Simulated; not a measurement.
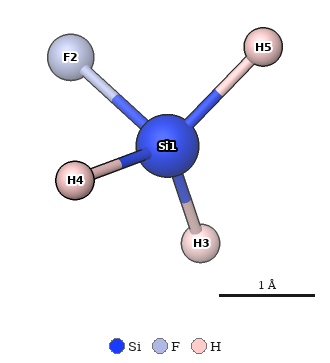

*The structure as given in the input (ball-and-stick view, seen at a tilt; atoms are numbered from 1 in the order of the input).*

# Geometry relaxation of SiH3F

- system: SiH3F
- method: RKS PBE0-D4/def2-TZVP

Figures and captions count atoms from 1; the log counts them from 0 in places.

What the program printed:
```
Functional definition: PBE0
  name "PBE0"
  cite "Adamo & Barone, J. Chem. Phys. 110, 6158 (1999) doi:10.1063/1.478522"
  cite "Perdew, Burke & Ernzerhof, Phys. Rev. Lett. 77, 3865 (1996) doi:10.1103/PhysRevLett.77.3865"
  parent pbe
  parameter a = 0.25
  parameter kappa = 0.804
  parameter beta = 0.06672455060314922
  exchange = (1 - a)*pbe_x(kappa = kappa, mu = beta*pi^2/3) + a*exact_x
  correlation = pbe_c(beta = beta)
556 factors; their error is unknown
mean field evaluation 1: about -10638.2102 eV, gradient 3.2e1 eV
mean field evaluation 2: about -10635.6814 eV, gradient 5.4e1 eV
mean field evaluation 4: about -10639.7369 eV, gradient 5.0e-1 eV
mean field evaluation 8: about -10639.7826 eV, gradient 4.6e-3 eV
mean field -10639.78263173 eV, -391.0047998125 hartree, gradient 3.5e-5 eV, S^2 0.000000; 0 other end points of the search recorded, 0 dependent functions left out
the calculation of the forces begins
reference -10639.78265640 eV, -391.0048007190 hartree; 13, 13 occupied and 73, 73 virtual orbitals, 556 factors
relax step   1: F+E_penalty+E_count = -10639.82079392 eV  Δ(F+E_penalty+E_count) = +0.000e0 eV  max|allowed force component| = 3.324e0 eV/Å  Δτ_max = 0.0000 Å  (20 SCF iters, accepted)
these checks for a lower state are left out or cut short: starts, cluster_reference, orbital_swaps, neighbouring_geometries, increment
556 factors; their error is unknown
mean field evaluation 16: about -10640.0883 eV, gradient 6.2e-5 eV
mean field -10640.08827523 eV, -391.0160320039 hartree, gradient 8.5e-6 eV, S^2 0.000000; 0 other end points of the search recorded, 0 dependent functions left out
the calculation of the forces begins
reference -10640.08829983 eV, -391.0160329080 hartree; 13, 13 occupied and 73, 73 virtual orbitals, 556 factors
relax step   2: F+E_penalty+E_count = -10640.12672944 eV  Δ(F+E_penalty+E_count) = -3.059e-1 eV  max|allowed force component| = 1.514e0 eV/Å  Δτ_max = 0.1612 Å  (25 SCF iters, accepted)
these checks for a lower state are left out or cut short: starts, cluster_reference, orbital_swaps, neighbouring_geometries, increment
556 factors; their error is unknown
mean field -10640.14704197 eV, -391.0181916416 hartree, gradient 2.5e-5 eV, S^2 0.000000; 0 other end points of the search recorded, 0 dependent functions left out
the calculation of the forces begins
reference -10640.14706642 eV, -391.0181925403 hartree; 13, 13 occupied and 73, 73 virtual orbitals, 556 factors
relax step   3: F+E_penalty+E_count = -10640.18549519 eV  Δ(F+E_penalty+E_count) = -5.877e-2 eV  max|allowed force component| = 3.124e-1 eV/Å  Δτ_max = 0.0373 Å  (24 SCF iters, accepted)
these checks for a lower state are left out or cut short: starts, cluster_reference, orbital_swaps, neighbouring_geometries, increment
556 factors; their error is unknown
mean field evaluation 32: about -10640.1497 eV, gradient 1.7e-5 eV
mean field -10640.14965776 eV, -391.0182877702 hartree, gradient 1.7e-5 eV, S^2 0.000000; 0 other end points of the search recorded, 0 dependent functions left out
the calculation of the forces begins
reference -10640.14968217 eV, -391.0182886672 hartree; 13, 13 occupied and 73, 73 virtual orbitals, 556 factors
relax step   4: F+E_penalty+E_count = -10640.18810681 eV  Δ(F+E_penalty+E_count) = -2.612e-3 eV  max|allowed force component| = 3.234e-2 eV/Å  Δτ_max = 0.0105 Å  (25 SCF iters, accepted)
these checks for a lower state are left out or cut short: starts, cluster_reference, orbital_swaps, neighbouring_geometries, increment
556 factors; their error is unknown
mean field -10640.14967603 eV, -391.0182884417 hartree, gradient 8.0e-5 eV, S^2 0.000000; 0 other end points of the search recorded, 0 dependent functions left out
the calculation of the forces begins
reference -10640.14970044 eV, -391.0182893387 hartree; 13, 13 occupied and 73, 73 virtual orbitals, 556 factors
relax step   5: F+E_penalty+E_count = -10640.18812238 eV  Δ(F+E_penalty+E_count) = -1.557e-5 eV  max|allowed force component| = 6.515e-3 eV/Å  Δτ_max = 0.0007 Å  (17 SCF iters, accepted)
these checks for a lower state are left out or cut short: starts, cluster_reference, orbital_swaps, neighbouring_geometries, increment
556 factors; their error is unknown
mean field -10640.14967696 eV, -391.0182884756 hartree, gradient 7.5e-6 eV, S^2 0.000000; 0 other end points of the search recorded, 0 dependent functions left out
the calculation of the forces begins
reference -10640.14970136 eV, -391.0182893726 hartree; 13, 13 occupied and 73, 73 virtual orbitals, 556 factors
relax step   6: F+E_penalty+E_count = -10640.18812340 eV  Δ(F+E_penalty+E_count) = -1.023e-6 eV  max|allowed force component| = 1.957e-4 eV/Å  Δτ_max = 0.0001 Å  (16 SCF iters, accepted)
```

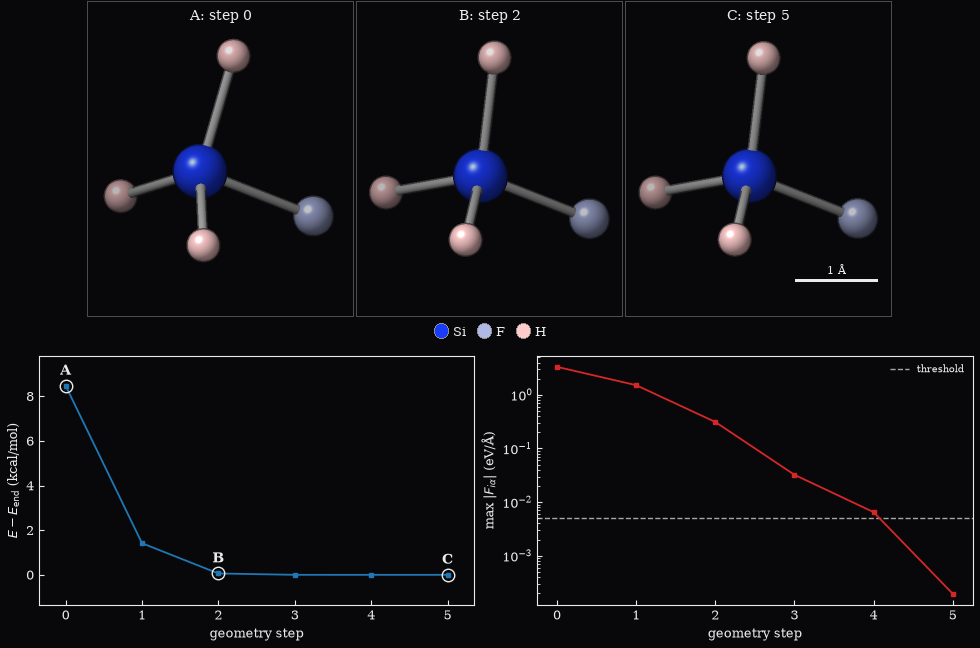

*Frames of the relaxation (ball-and-stick view, seen at a tilt) above the curves, on which the letters mark them (the first geometry is step 0 here and step 1 in the log).*

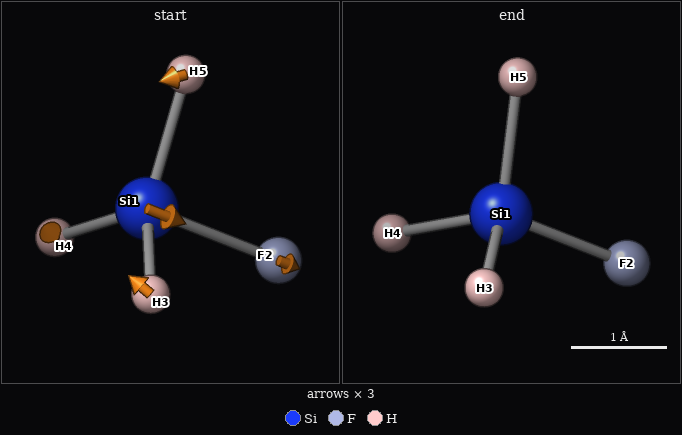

*Before (left) and after (right) the relaxation, at one scale (ball-and-stick view, seen at a tilt). The orange arrows give the displacements, magnified 3 times.*

After 5 geometry steps the energy has fallen by 8.47 kcal/mol. The largest force component goes from 3.3 to 0.0002 eV/Å. Si1 moves most after the best rigid fit: 0.17 Å. By element the largest moves are Si 0.17 Å, H 0.11 Å, F 0.09 Å. Among the contacts that change: Si1–F2 1.675 → 1.600 Å. Among the angles that change: F2–Si1–H3 98.1° → 108.3°, H3–Si1–H4 118.0° → 110.6°. (Atoms are counted from 1 in the order of the input.)

```
556 factors; their error is unknown
mean field -10640.14967696 eV, -391.0182884756 hartree, gradient 1.7e-5 eV, S^2 0.000000; 1 other end points of the search recorded, 0 dependent functions left out
the calculation of the forces begins
reference -10640.14970136 eV, -391.0182893726 hartree; 13, 13 occupied and 73, 73 virtual orbitals, 556 factors
Total energy: -10640.18814781 eV, -391.0197022535 hartree
Atom 0 at     0.069014     0.149868     0.422245 Å, force    -0.000016    -0.000026    -0.000080 eV/Å
Atom 1 at     0.313033     0.678443     1.912433 Å, force     0.000036     0.000067     0.000196 eV/Å
Atom 2 at    -1.369938     0.302746     0.103344 Å, force     0.000135    -0.000048    -0.000053 eV/Å
Atom 3 at     0.467310    -1.276121     0.362522 Å, force    -0.000055     0.000129    -0.000078 eV/Å
Atom 4 at     0.896437     0.961099    -0.501296 Å, force    -0.000100    -0.000121     0.000016 eV/Å
Dipole moment:    -0.040305    -0.087309    -0.246145 e Å
```

Trajectory as extended XYZ (Å, eV, eV/Å), 6 frames, from step=1 to step=6:
```
5
Properties=species:S:1:pos:R:3:forces:R:3 step=1 energy=-10639.82079
Si    0.0432    0.0940    0.2646    0.5451   1.1784   3.3237
F     0.2989    0.6473    1.8250   -0.1991  -0.4290  -1.2109
H    -1.4154    0.3449    0.1898    0.0191  -0.2798  -0.7150
H     0.5008   -1.3018    0.4604   -0.1615  -0.1247  -0.7416
H     0.9484    1.0317   -0.4407   -0.2036  -0.3449  -0.6562
5
Properties=species:S:1:pos:R:3:forces:R:3 step=2 energy=-10640.12673
Si    0.0678    0.1472    0.4148    0.1735   0.3742   1.0560
F     0.3202    0.6941    1.9565   -0.2479  -0.5370  -1.5139
H    -1.3930    0.3032    0.0929    0.3993  -0.0299   0.1210
H     0.4726   -1.3001    0.3561   -0.1037   0.4031   0.0500
H     0.9083    0.9717   -0.5211   -0.2212  -0.2104   0.2868
5
Properties=species:S:1:pos:R:3:forces:R:3 step=3 energy=-10640.18549
Si    0.0690    0.1499    0.4224    0.0298   0.0641   0.1810
F     0.3145    0.6817    1.9217   -0.0511  -0.1108  -0.3124
H    -1.3751    0.3027    0.1006    0.1031  -0.0060   0.0357
H     0.4684   -1.2816    0.3607   -0.0258   0.1050   0.0175
H     0.8990    0.9633   -0.5061   -0.0560  -0.0522   0.0782
5
Properties=species:S:1:pos:R:3:forces:R:3 step=4 energy=-10640.18811
Si    0.0691    0.1500    0.4226   -0.0053  -0.0115  -0.0323
F     0.3129    0.6783    1.9119    0.0050   0.0108   0.0305
H    -1.3699    0.3028    0.1034    0.0013  -0.0001   0.0005
H     0.4673   -1.2761    0.3626   -0.0003   0.0014   0.0003
H     0.8964    0.9611   -0.5012   -0.0007  -0.0006   0.0011
5
Properties=species:S:1:pos:R:3:forces:R:3 step=5 energy=-10640.18812
Si    0.0690    0.1498    0.4222    0.0009   0.0019   0.0053
F     0.3131    0.6785    1.9126   -0.0011  -0.0023  -0.0065
H    -1.3700    0.3028    0.1033    0.0018  -0.0003   0.0003
H     0.4673   -1.2762    0.3625   -0.0005   0.0018  -0.0001
H     0.8965    0.9612   -0.5014   -0.0011  -0.0011   0.0011
5
Properties=species:S:1:pos:R:3:forces:R:3 step=6 energy=-10640.18812
Si    0.0690    0.1499    0.4222    0.0000   0.0000  -0.0001
F     0.3130    0.6784    1.9124    0.0000   0.0001   0.0002
H    -1.3699    0.3027    0.1033    0.0001   0.0000  -0.0001
H     0.4673   -1.2761    0.3625   -0.0001   0.0001  -0.0001
H     0.8964    0.9611   -0.5013   -0.0001  -0.0001   0.0000
```

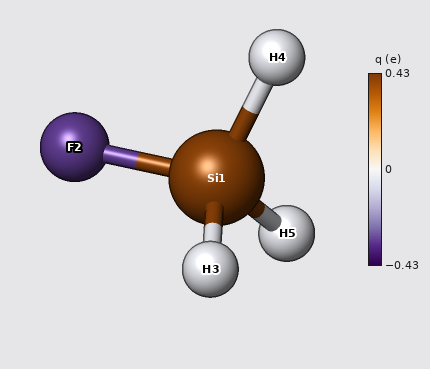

*Mulliken charges, as the colour of each atom (ball-and-stick view, seen at a tilt; atoms are numbered from 1 in the order of the input; Mulliken charges depend strongly on the basis).*

By element: Si +0.41, F −0.32 and H −0.03 e.

This output came from the following input.

Input:
```yaml
crystal:
  periodic: [false, false, false]
  atoms:
    - {symbol: Si, position_ang: [0.043182, 0.093980, 0.264639]}
    - {symbol: F, position_ang: [0.298866, 0.647338, 1.825012]}
    - {symbol: H, position_ang: [-1.415398, 0.344896, 0.189815]}
    - {symbol: H, position_ang: [0.500829, -1.301837, 0.460438]}
    - {symbol: H, position_ang: [0.948377, 1.031659, -0.440656]}
basis:
  gaussian: {orbitals: def2-TZVP}
hamiltonian: {xc: pbe0, dispersion: d4}
relax: {f_tol: 0.005, max_steps: 200}
```

Command:
```bash
dft run in.yaml --threads 4 --pin off --events-out ev --progress --plain --max-ram 9574MiB
```

Summary:

- outcome: converged
- total energy: −10640.1881 eV
- mean-field energy: −10640.1497 eV
- dispersion energy: −0.0384 eV
- SCF solution under orbital rotations: stable
- largest force (length of the vector) at the end: under 0.001 eV/Å
- dipole moment: 1.27 D
- hardware: 4 threads of Intel Xeon, 31 GiB of memory available, shared host
- wall time: 1.9 s (CPU time 6.2 s)
- peak memory: 0.42 GiB
